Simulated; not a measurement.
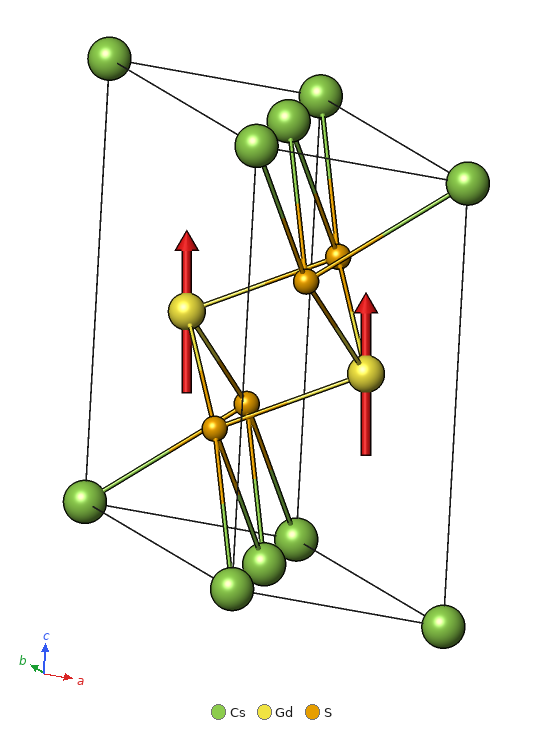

The image is a ball-and-stick drawing of a crystal, viewed slightly off an axis. The cell (the run's own, in a reduced setting) is outlined; an atom on or near a face, edge or corner is repeated at each equivalent position. Arrows are the site magnetic moments above 0.25 μB (those induced on non-metal atoms are left out); longer means larger, and red and blue are up and down (without spin-orbit coupling the axis itself is arbitrary).

This is one of several states within 2 meV/atom of each other for CsGdS2. Setup: unnamed code, DFT, PAW plane waves, r2SCAN; an energy cutoff of 500 eV, k-points about 0.35 Å⁻¹ apart, Fermi-Dirac smearing of 0.1 eV, collinear spins.

> Describe the spin arrangement.

Ferromagnetic (within this cell). Site moments: 2 Gd +7.0 μB. The net spin moment of the whole cell is 14.0 μB.

The geometry is that of a measured structure from the Crystallography Open Database, scaled to 104.0 % of the listed volume, without relaxation. The program was used for an electronic-structure calculation on it.

At this level of theory the cell isn't at rest (forces up to 1.2 eV/Å), so its distances can differ from those at equilibrium, the more so the softer the solid, and its magnetic state may change on relaxation.

Timing: the run behind this (8 atoms in its input) took 3.6 min on one thread (processor not recorded). The program was a development build.
